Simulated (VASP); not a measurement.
# Ni₃Pt: crystal structure

Ni₃Pt, cubic, space group Pm3̄m (No. 221), a = 3.613 Å. Cell and atoms were relaxed with r²SCAN with rVV10 dispersion in VASP.

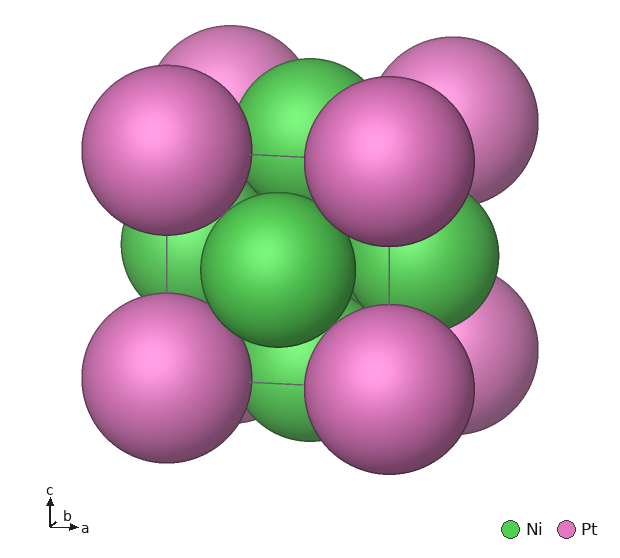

Balls are drawn so that nearest neighbours touch.

Around each Ni lie eight Ni and four Pt, at the corners of a regular cuboctahedron, 2.55 Å away. Around each Pt lie twelve Ni, at the corners of a regular cuboctahedron, 2.55 Å away.

With 1 formula unit in a cell of 47.1 Å³ the density is 13.07 g/cm³. The structure is taken as given: this run doesn't tell whether it is the form that the compound takes at room conditions.

Cost of the run (VASP, cell relaxation, r2SCAN+rVV10, spin-polarised, Ni3Pt, 4 atoms, k-mesh 6×6×6, cutoff 400 eV): 3.7 min of wall time on 8 MPI ranks of AMD EPYC 7R43 (Zen 3), shared host.
